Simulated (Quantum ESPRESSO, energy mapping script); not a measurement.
# MnS: exchange couplings from total energies, part 2 of 2

Aim: the exchange couplings of MnS from the energies of a few collinear orders, and the ordering temperature that they give.

PBE with U = 4 eV on Mn d, ortho-atomic projectors; plane waves, U on orthogonalised atomic orbitals unless named otherwise, collinear spin, no spin–orbit coupling.

So far. Step 10 (Order 9: parallel, cell E of 6 atoms): The run ends ferromagnetic. For each magnetic atom its energy differs from the parallel run of the first cell by 0.69 meV, an error that one common reference would have brought in. Step 11 (Run 10 (uncompensated ++−; cell E, 6 atoms)): The run ends ferrimagnetic, 28.05 meV a magnetic atom below the parallel order of its cell.

The database entry behind the starting cell differs from later determinations by our own check (an axis about 0.2 % short against later determinations), so it need not match the best structure at ambient conditions.

## 12. The fit

Each energy difference is a sum of couplings weighted by the pairs that the order reverses. A few near shells are fitted to the differences by least squares. Energies are those extrapolated to zero occupation width, not the free energies F.

The orders side by side; each is measured from the parallel order in the same cell and on the same mesh:

```
                      order  atoms  energy (meV a magnetic atom)  moments (μB)  moments kept as typed  opposed neighbours at 3.68, 5.21, 6.38 Å
         parallel in cell A      4                          0.00          4.51                    yes                                   0, 0, 0
   compensated +− in cell A      4                        -56.85          4.43                    yes                                  6, 6, 12
         parallel in cell B      4                          0.00          4.51                    yes                                   0, 0, 0
   compensated +− in cell B      4                        -21.44          4.48                    yes                                  8, 0, 16
         parallel in cell C      6                          0.00          4.51                    yes                                   0, 0, 0
uncompensated ++− in cell C      6                        -44.20  4.42 to 4.46                    yes                                  4, 4, 12
         parallel in cell D      6                          0.00          4.51                    yes                                   0, 0, 0
uncompensated ++− in cell D      6                        -39.76  4.43 to 4.47                    yes                             6.67, 2.67, 8
         parallel in cell E      6                          0.00          4.51                    yes                                   0, 0, 0
uncompensated ++− in cell E      6                        -28.05  4.46 to 4.48                    yes                            5.33, 1.33, 16
```

Couplings from the energies, with E = −Σ J e·e over ordered pairs:

```
 pair  distance (Å)  neighbours  J (meV)
Mn–Mn          3.68          12    -1.01
Mn–Mn          5.21           6    -3.49
Mn–Mn          6.38          24   -0.151
Mn–Mn          7.37          12   -0.400
```

Adding the shell at 8.24 Å gives -0.86, -3.4, -0.13, -0.43 and -0.12 meV and a mean-field temperature of 118 K, an exact solve that tests nothing.

In mean field these couplings order at 125 K, at q = (0.50, 0.50, 0.50) in fractions of the conventional cell's reciprocal vectors, and give a Curie–Weiss temperature of -320 K.

## 13. Finite temperature

Mean field ignores fluctuations and overstates the ordering temperature, so the model is also sampled. The heat capacity peaks where order sets in.

Classical unit spins with these couplings on 8×8×4 copies of a cell that holds the lowest order (512 spins), heat-bath sweeps, cooled from random directions, 831 sweeps to settle and 2493 measured at each temperature, averaged over 4 runs.

```
T (K)  order along the lowest pattern  net moment  heat capacity (k_B a spin)
 15.0                            0.47        0.01                        1.05
 25.6                            0.40        0.01                        1.08
 41.6                            0.43        0.01                        1.19
 52.2                            0.36        0.01                        1.29
 62.9                            0.32        0.01                        1.52
 73.5                            0.26        0.02                        1.84
 78.9                            0.22        0.02                        1.83
 89.5                            0.16        0.02                        1.14
  100                            0.12        0.02                        0.71
  111                            0.10        0.02                        0.50
  127                            0.08        0.02                        0.35
  137                            0.07        0.02                        0.28
```

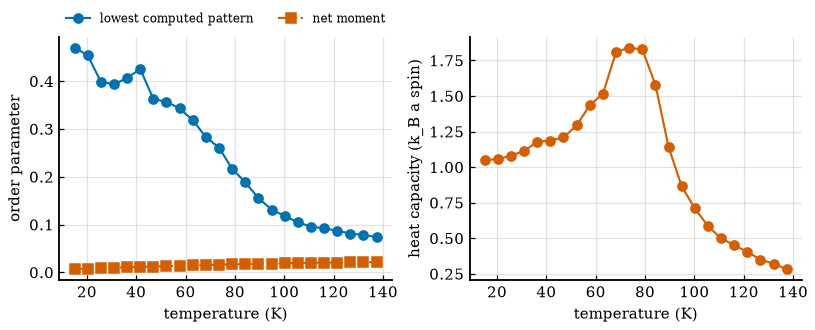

Order parameter and heat capacity against temperature.

The smoothed heat capacity peaks at 74 K. The order column follows one pattern alone; equivalent domains or another pattern share the rest.

## 14. Summary of results

```json
{"lowest order tried": "compensated +− in cell A", "largest fitted value, Mn–Mn at 5.21 Å": "-3.49 meV", "ordering temperature, mean field": "125 K", "heat-capacity peak, Monte Carlo": "74 K"}
```

**Reading.** Of the orders tried, MnS prefers the order “compensated +− in cell A” under PBE+U (4 eV), QE, GBRV, with 6 of 12 neighbours at 3.68 Å, 6 of 6 neighbours at 5.21 Å and 12 of 24 neighbours at 6.38 Å opposed, and the heat capacity of the fitted model peaks near 74 K (Monte Carlo, classical spins). The largest fitted coupling is the Mn–Mn pair at 5.21 Å, antiferromagnetic at -3.5 meV, across a ligand at about 180°. The straight metal–ligand–metal path outweighs the right-angled one, the pattern expected of superexchange through one ligand p orbital, which these runs do not test. The orders also reverse pairs at 8.24 Å, which are not fitted, so the fitted values hold their part too. With 5 differences for 4 couplings the fit misses by 1.4 meV at most, a small part of the spread. In the fitted orders moments change by up to 2.0 % against the parallel run of the same cell, so their size stays put. Monte Carlo puts the peak at 0.59 of the mean-field temperature, since mean field leaves out fluctuations. In tests on simple cubic and body-centred models such peaks lay 5 to 6 % under the bulk value. On cooling, the order along the one computed pattern stays at or under 0.47: the model settles in an equivalent domain, a degenerate mixture or another order. The Curie–Weiss temperature is 4.3 times the peak temperature in size, a mark of frustration. The parallel order holds 5 μB a magnetic atom, spin 2.5; the common factor (S+1)/S would raise the classical 74 K to 104 K, a correction that often overshoots. The classical value and the one scaled by (S+1)/S differ by a factor of 1.4, so closeness of either to the measured temperature is partly a matter of convention.

Comparison with the measured values:

```
                             quantity  measured  PBE+U (4 eV), QE, GBRV, Monte Carlo  PBE+U (4 eV), QE, GBRV, Monte Carlo × (S+1)/S
ordering temperature (spin model) (K)       150                         74 (-50.7 %)                                  104 (-30.9 %)
```

Measured values from arxiv:1108.4537 (2011).

How well it matches: For the ordering temperature, of the levels listed nearest comes PBE+U (4 eV), QE, GBRV, Monte Carlo × (S+1)/S (-30.9 %, a clear miss) and farthest PBE+U (4 eV), QE, GBRV, Monte Carlo (-50.7 %, a clear miss). A U picked for its result is no test. No cell relaxation is part of this session.

Measured cost of this study's runs, whether or not they are used above (Quantum ESPRESSO's pw.x, SCF, PBE+U, spin-polarised, MnS, cutoff 612.3 eV), all on 4 MPI ranks of Arm Neoverse V1, shared host:

| atoms | k-mesh | runs | wall time |
| --- | --- | --- | --- |
| 4 | 7×7×7 | 2 | 44 to 48 s each |
| 4 | 6×6×4 | 2 | 28 to 30 s each |
| 6 | 7×7×3 | 2 | 52 to 53 s each |
| 6 | 6×6×6 | 4 | 68 s to 2 min each |

[Logs and program files are shortened in this print: banners, set-up blocks, solver, clock and traceback lines can be left out without a mark of their own.]

[Logs are printed without paths, hosts, clocks, repeated set-up lines and the standing remarks that a program may print on its own settings, such as how far it seeks lower states.]

[Hosts, paths, dates, database ids (printed as entryN), source tags and the programs' standing remarks are cut or masked in the printed files.]

[Where a cell is said to come from a database of computed structures, the database is the Materials Project.]

[This study's Quantum ESPRESSO runs used version 7.5.]
